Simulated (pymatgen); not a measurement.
# Reading strain from powder lines: Mn₃Ni₂Si

Mn₃Ni₂Si (space group Fd3̄m, No. 227), with a = 10.688 Å (computed by DFT). Kinematic patterns for Cu Kα radiation (1.5418 Å), computed for this cell and for copies with all axes scaled by +0.5 % and +2.0 %.

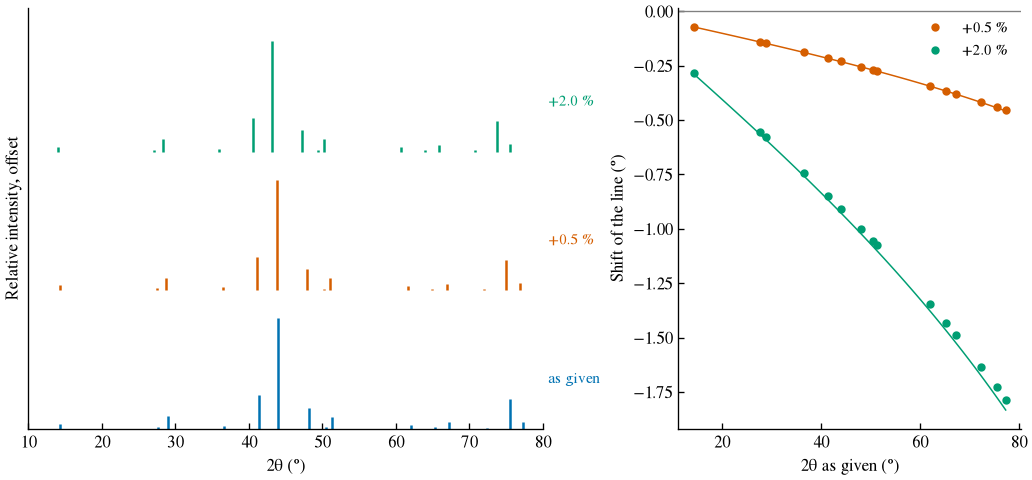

When every axis grows by 2.0 %, (111) at 14.35° moves by −0.28° and (555) at 77.31° by −1.79°. Differentiating Bragg's law gives Δ(2θ) = −2 tan θ · Δd/d (the curves on the right), so the same strain shifts lines at high angles most. That's why lattice constants are best taken from them. The structure is taken as given: this run doesn't tell whether it is the form that the compound takes at room conditions.

Run times and hardware (pymatgen, X-ray powder pattern, Mn3SiNi2): 3 runs, 1.4 s each, on 1 thread of Arm Neoverse V2, shared host.
